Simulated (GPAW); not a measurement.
**A GW chain in GPAW: RbBr (Fm-3m)**

How does a plane-wave GW calculation on RbBr (Fm-3m) run from the first input to the gap?

Method: PBE and many-body steps on it, plane waves, in GPAW 26.7.0.

The database entry behind the starting cell differs from later determinations by our own check (about 0.5 % short), so it need not match the best structure at ambient conditions.

### 1. Starting point

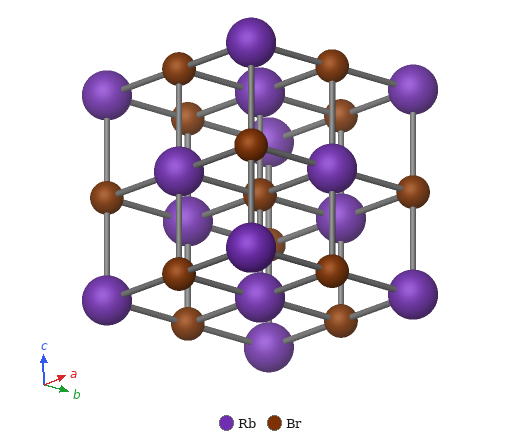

Start, viewed from a free direction; rubidium purple, bromine brown. This picture shows the conventional cell, with its axes. Some periodic images of atoms are drawn too.

The cell and positions come from the Crystallography Open Database and are kept as given unless a step says otherwise.

### 2. Ground state

This step: GPAW 26.7.0; DFT, PBE, plane waves, PAW.

The ground-state density comes first.

Input file run.py:

```python
import json
import numpy as np
from gpaw.mpi import world
from ase import Atoms
from gpaw import GPAW, PW, FermiDirac

atoms = Atoms(['Rb', 'Br'],
    cell=[[0.0000000000, 3.4270000000, 3.4270000000],
      [3.4270000000, 0.0000000000, 3.4270000000],
      [3.4270000000, 3.4270000000, 0.0000000000]],
    scaled_positions=[[0.0000000000, 0.0000000000, 0.0000000000],
      [0.5000000000, 0.5000000000, 0.5000000000]],
    pbc=(True, True, True))
calc = GPAW(mode=PW(450),
    xc='PBE',
    kpts={'size': (6, 6, 6), 'gamma': True},
    occupations=FermiDirac(0.001),
    nbands=-7,
    convergence={'density': 1e-6, 'bands': -3},
    maxiter=100,
    txt='gs.txt')
atoms.calc = calc
res = {'energy': atoms.get_potential_energy()}
kpts = calc.get_ibz_k_points()
res['kpts'] = kpts
res['eigenvalues'] = [calc.get_eigenvalues(kpt=k) for k in range(len(kpts))]
res['n_electrons'] = calc.get_number_of_electrons()
calc.write('gs.gpw')

if world.rank == 0:
    with open('result.json', 'w') as f:
        json.dump(res, f, default=lambda x: x.tolist())
```

Run with:

```
$ mpirun -n 4 gpaw python run.py
```

Numbers of over 12 decimals in the logs are rounded to 6 here.

Log:

```text
__  _  _
 | _ |_)|_||  |
 |__||  | ||/\| - 26.7.0

Input parameters:
  mode=PW(ecut=450.000000),
  convergence={'density': 1e-06, 'bands': -3},
  kpts=MonkhorstPack(size=(6, 6, 6), gamma=True),
  maxiter=100,
  nbands=-7,
  occupations=Occupations(name='fermi-dirac', width=0.001, fixmagmom=False),
  xc=XC(name='PBE')
  [... matrices ...]
Diagonalizing LCAO Hamiltonian
Converting LCAO to pw mode

                  Br

       Rb

Atoms  # Å, Bohr magnetons
|   | symbol |        x |        y |        z |    initial magnetic moments |
| 0 |     Rb | 0.000000 | 0.000000 | 0.000000 | ( 0.0000,  0.0000,  0.0000) |
| 1 |     Br | 3.427000 | 3.427000 | 3.427000 | ( 0.0000,  0.0000,  0.0000) |

Unit cell  # Å
| periodic |        x |        y |        z |  lengths |    angles |
|      yes | 0.000000 | 3.427000 | 3.427000 | 4.846510 | 60.000000 |
|      yes | 3.427000 | 0.000000 | 3.427000 | 4.846510 | 60.000000 |
|      yes | 3.427000 | 3.427000 | 0.000000 | 4.846510 | 60.000000 |

Number of symmetries: 48
Symmetry operations  # r_c * U_cc + t_c -> r_c
|    | kind |            matrix            |
|  0 |  σ   |  1, 0, 0,  1, 0,-1,  1,-1, 0 |
|  1 |  C2  |  1, 0, 0,  1,-1, 0,  1, 0,-1 |
|  2 |  E   |  1, 0, 0,  0, 1, 0,  0, 0, 1 |
|  3 |  σ   |  1, 0, 0,  0, 0, 1,  0, 1, 0 |
|  4 |  C4  |  1, 0,-1,  1, 0, 0,  1,-1, 0 |
|  5 |  S6  |  1, 0,-1,  1,-1, 0,  1, 0, 0 |
|  6 |  σ   |  1, 0,-1,  0, 1,-1,  0, 0,-1 |
|  7 |  C3  |  1, 0,-1,  0, 0,-1,  0, 1,-1 |
|  8 |  S6  |  1,-1, 0,  1, 0, 0,  1, 0,-1 |
|  9 |  C4  |  1,-1, 0,  1, 0,-1,  1, 0, 0 |
| 10 |  C3  |  1,-1, 0,  0,-1, 1,  0,-1, 0 |
| 11 |  σ   |  1,-1, 0,  0,-1, 0,  0,-1, 1 |
| 12 |  σ   |  0, 1, 0,  1, 0, 0,  0, 0, 1 |
| 13 |  C4  |  0, 1, 0,  0, 1,-1, -1, 1, 0 |
| 14 |  C3  |  0, 1, 0,  0, 0, 1,  1, 0, 0 |
| 15 |  S6  |  0, 1, 0, -1, 1, 0,  0, 1,-1 |
| 16 |  C2  |  0, 1,-1,  1, 0,-1,  0, 0,-1 |
| 17 |  σ   |  0, 1,-1,  0, 1, 0, -1, 1, 0 |
| 18 |  S4  |  0, 1,-1,  0, 0,-1,  1, 0,-1 |
| 19 |  C4  |  0, 1,-1, -1, 1, 0,  0, 1, 0 |
| 20 |  C3  |  0, 0, 1,  1, 0, 0,  0, 1, 0 |
| 21 |  σ   |  0, 0, 1,  0, 1, 0,  1, 0, 0 |
| 22 |  S6  |  0, 0, 1,  0,-1, 1, -1, 0, 1 |
| 23 |  C4  |  0, 0, 1, -1, 0, 1,  0,-1, 1 |
| 24 |  S4  |  0, 0,-1,  1, 0,-1,  0, 1,-1 |
| 25 |  C3  |  0, 0,-1,  0, 1,-1,  1, 0,-1 |
| 26 |  C2  |  0, 0,-1,  0,-1, 0, -1, 0, 0 |
| 27 |  S6  |  0, 0,-1, -1, 0, 0,  0,-1, 0 |
| 28 |  S4  |  0,-1, 1,  1,-1, 0,  0,-1, 0 |
| 29 |  C4  |  0,-1, 1,  0, 0, 1, -1, 0, 1 |
| 30 |  C2  |  0,-1, 1,  0,-1, 0,  1,-1, 0 |
| 31 |  σ   |  0,-1, 1, -1, 0, 1,  0, 0, 1 |
| 32 |  C3  |  0,-1, 0,  1,-1, 0,  0,-1, 1 |
| 33 |  S6  |  0,-1, 0,  0, 0,-1, -1, 0, 0 |
| 34 |  S4  |  0,-1, 0,  0,-1, 1,  1,-1, 0 |
| 35 |  C2  |  0,-1, 0, -1, 0, 0,  0, 0,-1 |
| 36 |  C2  | -1, 1, 0,  0, 1, 0,  0, 1,-1 |
| 37 |  S6  | -1, 1, 0,  0, 1,-1,  0, 1, 0 |
| 38 |  S4  | -1, 1, 0, -1, 0, 1, -1, 0, 0 |
| 39 |  C3  | -1, 1, 0, -1, 0, 0, -1, 0, 1 |
| 40 |  S6  | -1, 0, 1,  0, 0, 1,  0,-1, 1 |
| 41 |  C2  | -1, 0, 1,  0,-1, 1,  0, 0, 1 |
| 42 |  C3  | -1, 0, 1, -1, 1, 0, -1, 0, 0 |
| 43 |  S4  | -1, 0, 1, -1, 0, 0, -1, 1, 0 |
| 44 |  C2  | -1, 0, 0,  0, 0,-1,  0,-1, 0 |
| 45 |  i   | -1, 0, 0,  0,-1, 0,  0, 0,-1 |
| 46 |  σ   | -1, 0, 0, -1, 1, 0, -1, 0, 1 |
| 47 |  C2  | -1, 0, 0, -1, 0, 1, -1, 1, 0 |

BZ-sampling:
  Number of BZ points: 216
  Number of IBZ points: 16

  Monkhorst-Pack size: [6, 6, 6]
  Monkhorst-Pack shift: [0.083333, 0.083333, 0.083333]

K-points  # in reciprocal-cell coordinates
|     |                                coordinates |     weight |
|   0 | (  0.00000000,   0.00000000,   0.00000000) | 0.00462963 |
|   1 | (  0.16666667,   0.16666667,   0.00000000) | 0.02777778 |
|   2 | (  0.16666667,   0.16666667,   0.16666667) | 0.03703704 |
|   3 | (  0.33333333,   0.16666667,   0.16666667) | 0.05555556 |
|   4 | (  0.33333333,   0.33333333,  -0.33333333) | 0.05555556 |
|   5 | (  0.33333333,   0.33333333,   0.00000000) | 0.02777778 |
|   6 | (  0.33333333,   0.33333333,   0.16666667) | 0.11111111 |
|   7 | (  0.33333333,   0.33333333,   0.33333333) | 0.03703704 |
|   8 | (  0.50000000,   0.33333333,  -0.33333333) | 0.11111111 |
|   9 | (  0.50000000,   0.33333333,  -0.16666667) | 0.05555556 |
| ... |                                            |            |
|  15 | (  0.50000000,   0.50000000,   0.50000000) | 0.01851852 |

Plane wave coefficients: 1807
Cutoff: 450.000000 eV

Spin-components: 1 (collinear spins)
Bands:           15
Projectors:      10
Spin-degeneracy: 2
Datatype:        complex128

  Storage: CPU
  Wave functions: 6_938_880 bytes (1_734_720 per core)
  Projectors: 9_714_432 bytes (2_428_608 per core)
  [... matrices ...]
Parallelization:
  kpt:    4
  domain: 1
  band:   1

Density:
  Valence electrons: 16.0
  Components: 1
  Grid points: [24 24 24]
  Charge: 0.0  # |e|

Potential:
  Grid points: [24 24 24]

species:
  Rb:
    name:    Rubidium
    Z:       37.0
    valence: 9
    core:    28
    charge:  0.0  # [|e|]
    compensation charges:
      type: gauss
      rc: 0.38  # [Å]
      lmax: 2
    cutoffs:
      filter: 2.43  # [Å]
      core: 1.99  # [Å]
    projectors
    | kind |    occ | energy [eV] | rcut [Å] |
    |   4s |  2.000 |     -31.879 |    1.376 |
    |   5s |  1.000 |      -2.231 |    1.376 |
    |   4p |  6.000 |     -15.966 |    1.270 |
    |    p |        |      11.245 |    1.270 |
    |    d |        |       0.000 |    1.217 |

    Using partial waves for Rb as LCAO basis

  Br:
    name:    Bromine
    Z:       35.0
    valence: 7
    core:    28
    charge:  0.0  # [|e|]
    compensation charges:
      type: gauss
      rc: 0.35  # [Å]
      lmax: 2
    cutoffs:
      filter: 1.98  # [Å]
      core: 2.38  # [Å]
    projectors
    | kind |    occ | energy [eV] | rcut [Å] |
    |   4s |  2.000 |     -20.121 |    1.111 |
    |   4p |  5.000 |      -7.861 |    1.111 |
    |    s |        |       7.091 |    1.111 |
    |    p |        |      19.351 |    1.111 |
    |    d |        |       0.000 |    1.111 |

    Using partial waves for Br as LCAO basis

Reference energy: -152005.600152  # eV

eigensolver:
  PPCG
  Converge bands: -3
  niter=2

density mixing:
  MSR1-Mixer
  Pratt-step length: 0.05
  Maximum mixing coefficient: 0.75
  Old densities: 10
  SVD Regularization: 0.005
  Good broyden scale: 1.0
  Trust region scale: 1.0
  Backstep threshold: 4.0
  History deletion threshold: 6.0
  Fourier metric: weight=20.0, sigma=0.015

occupation numbers:
  Fermi-Dirac:
    width: 0.0010  # eV

poisson solver:
  ecut: 3600.000000  # eV

xc functional:
  name: PBE with 2 nearest neighbor stencil

Initialization done in: 1.762 s

convergence criteria:
- Maximum integral of absolute [dens]ity change: 1e-06 electrons / valence electron
- Maximum [total energy] change in last 3 cyles: 0.0005 eV / valence electron
- Maximum integral of absolute [eigenst]ate change: 4e-08 eV^2 / valence electron
maximum number of iterations: 100

SCF iterations
|iter     |     time |      energy | eigst |  dens |
|iter:   1|  |   -6.188147 | +1.57 |       |
|iter:   2|  |   -6.157100 | +0.25 | -1.28 |
|iter:   3|  |   -6.038754 | -0.32 | -1.32 |
|iter:   4|  |   -6.044340 | -1.31 | -1.75 |
|iter:   5|  |   -6.046753c| -1.87 | -2.14 |
|iter:   6|  |   -6.046831c| -3.18 | -3.04 |
|iter:   7|  |   -6.046844c| -4.04 | -3.48 |
|iter:   8|  |   -6.046844c| -4.74 | -4.25 |
|iter:   9|  |   -6.046844c| -5.21 | -5.09 |
|iter:  10|  |   -6.046844c| -5.97 | -5.72 |
|iter:  11|  |   -6.046844c| -6.54 | -6.66c|
|iter:  12|  |   -6.046844c| -7.21 | -7.24c|
|iter:  13|  |   -6.046844c| -7.95c| -8.24c|

Converged in 13 steps
SCF loop duration: 2.367 s (0.182 s/step)
Energy contributions relative to reference atoms: (reference = -152005.600152)
  [... matrices ...]
Energy contributions:
  Kinetic:          10.335600
  Coulomb:          -9.683161
  Zero:             -0.067811
  External:          0.000000
  Xc:               -6.631472
  Entropy:          -0.000000
  Spinorbit:         0.000000
  ----------------------------
  Free energy:      -6.046844
  Extrapolated:     -6.046844

dipole moment: (-26.243156, -26.243156, -26.243156)  # |e|*Ang

Fermi level: 1.657
Eigenvalues  # (at kpt = [0.000, 0.000, 0.000])
| band index |      eig [eV] | occ [0-2] |
|          0 |       -24.489 |     2.000 |
|          1 |       -12.251 |     2.000 |
|          2 |        -8.578 |     2.000 |
|          3 |        -8.578 |     2.000 |
|          4 |        -8.578 |     2.000 |
|          5 |        -0.082 |     2.000 |
|          6 |        -0.082 |     2.000 |
|          7 |        -0.082 |     2.000 |
|          8 |         4.286 |     0.000 |
|          9 |         7.203 |     0.000 |
|         10 |         7.203 |     0.000 |
|         11 |         7.203 |     0.000 |
|         12 |         8.092 |     0.000 |
|         13 |         8.092 |     0.000 |
|         14 |        10.921 |     0.000 |

Gap: 4.368 eV
Transition (v -> c):
  (s=0, k=0, n=7, [0.00, 0.00, 0.00]) -> (s=0, k=0, n=8, [0.00, 0.00, 0.00])
No difference between direct/indirect transitions
# Writing to gs.gpw (mode='')
  [... matrices ...]
```

The job ended after 6 s (4 MPI ranks of Intel Xeon Platinum 8375C at 2.90GHz (Ice Lake), shared host; peak memory 0.66 GiB).

Numbers from this step:

| Item | Value |
| --- | --- |
| total energy | -6.047 eV |
| gap | 4.368 eV |
| k of the valence top | 0, 0, 0 |
| k of the conduction bottom | 0, 0, 0 |
| least direct gap | 4.368 eV |

The gap is direct, at Γ.

### 3. Empty states on the mesh, 4×4×4 mesh, 379 bands

The sums over transitions need many empty states on a uniform mesh; this step solves for them.

Input file run.py:

```python
import json
import numpy as np
from gpaw.mpi import world
from gpaw import GPAW

calc = GPAW('gs.gpw').fixed_density(kpts={'size': (4, 4, 4), 'gamma': True},
    parallel={'domain': 1, 'band': 1},
    txt='nscf.txt')
calc.diagonalize_full_hamiltonian(nbands=379)
calc.write('full.gpw', mode='all')
res = {}
kpts = calc.get_ibz_k_points()
res['kpts'] = kpts
res['eigenvalues'] = [calc.get_eigenvalues(kpt=k) for k in range(len(kpts))]
res['n_electrons'] = calc.get_number_of_electrons()

if world.rank == 0:
    with open('result.json', 'w') as f:
        json.dump(res, f, default=lambda x: x.tolist())
```

Run with:

```
$ mpirun -n 4 gpaw python run.py
```

Log:

```text
Diagonalizing LCAO Hamiltonian
Converting LCAO to pw mode
convergence criteria:
- Maximum integral of absolute [eigenst]ate change: 4e-08 eV^2 / valence electron
maximum number of iterations: 100

SCF iterations
|iter     |     time |      energy | eigst |  dens |
|iter:   1|  |             | +1.56 |       |
|iter:   2|  |             | +0.38 |       |
|iter:   3|  |             | -0.51 |       |
[...]
|iter:  14|  |             | -6.98 |       |
|iter:  15|  |             | -7.31 |       |
|iter:  16|  |             | -7.54c|       |
SCF steps: 16
  __  _  _
 | _ |_)|_||  |
 |__||  | ||/\| - 26.7.0

Input parameters:
  mode=PW(ecut=450.000000),
  convergence={'density': 1e-06, 'bands': -3},
  gpts=array([24, 24, 24]),
  kpts=MonkhorstPack(size=(4, 4, 4), gamma=True),
  maxiter=100,
  nbands=15,
  occupations=Occupations(name='fermi-dirac', width=0.001, fixmagmom=False),
  parallel={'domain': 1, 'band': 1},
  xc=XC(name='PBE')
Matrix size: 1807x1807
# Writing to full.gpw (mode='all')
  [... matrices ...]

timing:  # [seconds]
  Total: 8.733  # ━━━━━━━━━━━━━━━━━━━━━━━━━━━━━━━━━━━━━━━━━━━━━━━━━━━━━━━━━━━
```

The job ended after 14 s (4 MPI ranks; peak memory 1.7 GiB).

Numbers from this step:

* gap: 4.368 eV
* k of the valence top: 0, 0, 0
* k of the conduction bottom: 0, 0, 0
* least direct gap: 4.368 eV
* k points computed: 8
* lowest point of the top converged band, above the valence top: 156.2231 eV

On this mesh the gap is 4.368 eV.

### 4. Screening and self-energy, 4×4×4 mesh, 171 bands, screening to 96 eV

G0W0 replaces the xc potential by the self-energy, built once from these orbitals. Only a window of levels is corrected, while the sums run over the empty bands that the input names.

This step: G0W0 on PBE, plane waves, PAW.

Input file run.py:

```python
import json
import numpy as np
from gpaw.mpi import world
from gpaw.response.g0w0 import G0W0

gw = G0W0('full.gpw',
    filename='gw',
    kpts=[0],
    bands=(6, 10),
    ecut=96,
    nbands=171,
    integrate_gamma='WS',
    ppa=True)
gw.calculate()
res = {mode: {k: v for k, v in r.items() if k != 'sigma_eskwn'}
       for mode, r in gw.all_results.items()}

if world.rank == 0:
    with open('result.json', 'w') as f:
        json.dump(res, f, default=lambda x: x.tolist())
```

Run with:

```
$ mpirun -n 4 gpaw python run.py
```

Log:

```text
Using integrator: PointIntegrator
FrequencyGridDescriptor(from 0.000+0.000j to 0.000+27.211j eV, 2 points)
Nonperiodic BCs:  [False False False]
Using integrator: PointIntegrator
FrequencyGridDescriptor(from 0.000+0.000j to 0.000+27.211j eV, 2 points)
Nonperiodic BCs:  [False False False]
  ___  _ _ _
 |   || | | |
 | | || | | |
 |__ ||_____|
 |___|

BZ k-points: Symmetries present (total): 48

  [... matrices ...]
64 k-points: 4 x 4 x 4 Monkhorst-Pack grid + [1/8,1/8,1/8]
8 k-points in the irreducible part of the Brillouin zone
       k-points in crystal coordinates                weights
   0:     0.00000000    0.00000000    0.00000000          1/64
   1:     0.25000000    0.25000000    0.00000000          6/64
   2:     0.25000000    0.25000000    0.25000000          8/64
   3:     0.50000000    0.25000000   -0.25000000          6/64
   4:     0.50000000    0.25000000    0.25000000         12/64
   5:     0.50000000    0.50000000    0.00000000          3/64
   6:     0.50000000    0.50000000    0.25000000         24/64
   7:     0.50000000    0.50000000    0.50000000          4/64

Distributing spins, k-points and bands (1 x 1 x 4) over 4 processes
Number of blocks: 1

Quasi particle states:
k-points (IBZ indices): [0]
Band range: (6, 10)
  [... matrices ...]
Computational parameters:
Plane wave cut-off: 96 eV
Number of bands: 171
Coulomb cutoff: None
Broadening: 0.1 eV

fxc modes: GW
Kernel: RPA
Using Godby-Needs plasmon-pole approximation:
  Fitting energy: i*E0, E0 = 1.000 Hartree
Summing all q:

Calculating screened Coulomb potential
No Coulomb truncation
FrequencyGridDescriptor(from 0.000+0.000j to 0.000+27.211j eV, 2 points)
Removing empty qpoint cache files...

Calculating chi0 body with:
    Ground state adapter containing:
    Number of spins: 1
    Number of kpoints: 64
    Number of irreducible kpoints: 8
    Number of completely occupied states: 8
    Number of partially occupied states: 8
    Occupied states memory: 1.6875 M / cpu

    Linear response parametrization:
    q_c: [0.0, 0.0, 0.0]
    Number of frequency points: 2
    Planewave cutoff: 96.0
    Number of bands: 171
    Number of planewaves: 169
    Broadening (eta): 1e-06
    comm.size: 4
    kncomm.size: 4
    blockcomm.size: 1

    Memory estimate of potentially large arrays:
        chi0_wGG: 0.871613 M / cpu
Integrating chi0 body.

Symmetries of q_c:
    Direct symmetries (Uq -> q): 48
    Indirect symmetries (TUq -> q): 0
In total 48 allowed symmetries.

  [... matrices ...]
8 groups of equivalent kpoints. 87.5% reduction.

Integral kind: response function
Integrating chi0 head and wings.

Symmetries of q_c:
    Direct symmetries (Uq -> q): 48
    Indirect symmetries (TUq -> q): 0
In total 48 allowed symmetries.

  [... matrices ...]
8 groups of equivalent kpoints. 87.5% reduction.

Integral kind: response function wings

Calculating chi0 body with:
    Ground state adapter containing:
    Number of spins: 1
    Number of kpoints: 64
    Number of irreducible kpoints: 8
    Number of completely occupied states: 8
    Number of partially occupied states: 8
    Occupied states memory: 1.6875 M / cpu

    Linear response parametrization:
[... the further q-points ...]

Results:
f:      Occupation numbers
eps:     KS-eigenvalues [eV]
vxc:     KS vxc [eV]
exx:     Exact exchange [eV]
sigma:   Self-energies [eV]
dsigma:  Self-energy derivatives
Z:       Renormalization factors
qp:      QP-energies [eV]

k-point 0 (0): (0.000, 0.000, 0.000)                GW
band       f     eps     vxc     exx   sigma  dsigma       Z      qp
                                                                   GW
   6   1.000  -0.082 -15.451 -19.335   1.703  -0.217   0.822  -1.876
   7   1.000  -0.082 -15.451 -19.335   1.703  -0.217   0.822  -1.876
   8   0.000   4.286  -7.670  -4.190  -2.821  -0.142   0.876   4.863
   9   0.000   7.203  -7.950  -3.803  -2.940  -0.146   0.873   8.255
```

Wall time 39 s (4 MPI ranks); peak memory 1.2 GiB.

This step gave:

| Item | Value |
| --- | --- |
| G0W0 gap on the points computed | 6.739 eV |
| least direct G0W0 gap on the computed points | 6.739 eV |
| Z at the valence top | 0.8218 |
| Z at the conduction bottom | 0.8758 |
| starting gap on the mesh | 4.368 eV |
| k of the valence top | 0, 0, 0 |
| k of the conduction bottom | 0, 0, 0 |

The gap on the mesh goes from 4.37 eV to 6.74 eV, a correction of +2.37 eV.

Limits: finite bands, cutoff and mesh; no spin-orbit coupling. v1 is the top filled band, c1 the lowest empty one. Levels before and after the correction, in eV, zero at the valence-band top of each column:

```csv
,conduction bottom,valence top
Kohn-Sham,4.37,0.00
G0W0,6.74,0.00
```

```csv
,level,energy (eV)
Kohn-Sham,Γ v2-v1,0.000
Kohn-Sham,Γ c1,4.368
Kohn-Sham,Γ c2,7.285
G0W0,Γ v2-v1,0.000
G0W0,Γ c1,6.739
G0W0,Γ c2,10.131
```

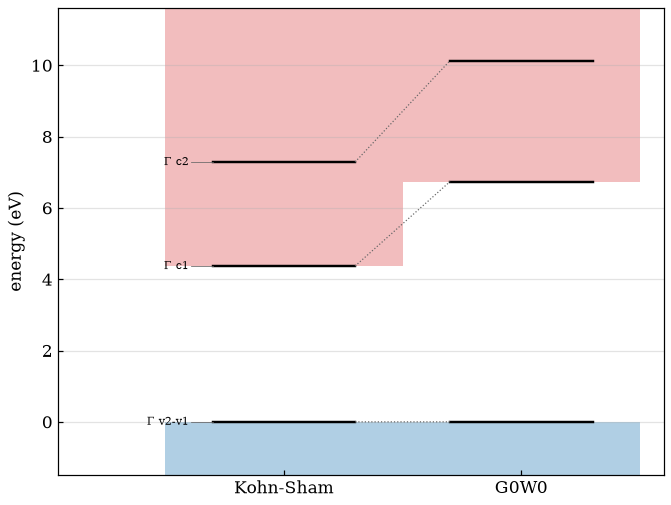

Levels before and after the correction. Shaded: valence and conduction bands.

### 5. Where the time went

Times are wall times on 4 MPI ranks of Intel Xeon Platinum 8375C at 2.90GHz (Ice Lake), shared host, good to a factor of about two.

```csv
step,time,share,memory (GiB)
ground state,6 s,10 %,0.66
empty states on the mesh,14 s,23 %,1.7
screening and self-energy,39 s,67 %,1.2
```

### 6. What came out

```json
{"PBE gap": "4.37 eV, direct", "G0W0 gap on the mesh": "6.74 eV", "GW settings": "4×4×4 mesh, 171 bands, screening to 96 eV, Godby-Needs plasmon pole", "known limits": "not at the basis limit; no spin-orbit coupling"}
```

In words: G0W0 moves the gap on the mesh from 4.37 eV to 6.74 eV (+2.37 eV), with Z of 0.82 and 0.88 at the edges. Only 1 of the mesh's irreducible points was corrected, so a valley elsewhere could overtake. The dearest step here is «screening and self-energy». Bands and cutoff are finite, so the gap is not at the basis limit. The miss can reach some tenths of an eV and take either sign; the mesh is an error of its own. These stock PAW sets were not made for GW; the filled d or f shell of Br lies in the frozen core, which bears on start and correction. In the G0W0 run levels were corrected at 1 k point alone, so a gap called «on the mesh» is the least over those, and an edge elsewhere would be missed. The many-body steps are scalar-relativistic: spin-orbit coupling is not in them.

[Paths, hosts, dates, memory and timing lines, banners, echoed tables and standing remarks are left out of the program output.]

[Logs are printed without paths, hosts, clocks, repeated set-up lines and the standing remarks that a program may print on its own settings, such as how far it seeks lower states.]

[Runs of the session that timed out or met a known fault of the program may be left out.]

[Hosts, paths, dates, database ids (printed as entryN), source tags and the programs' standing remarks are cut or masked in the printed files.]
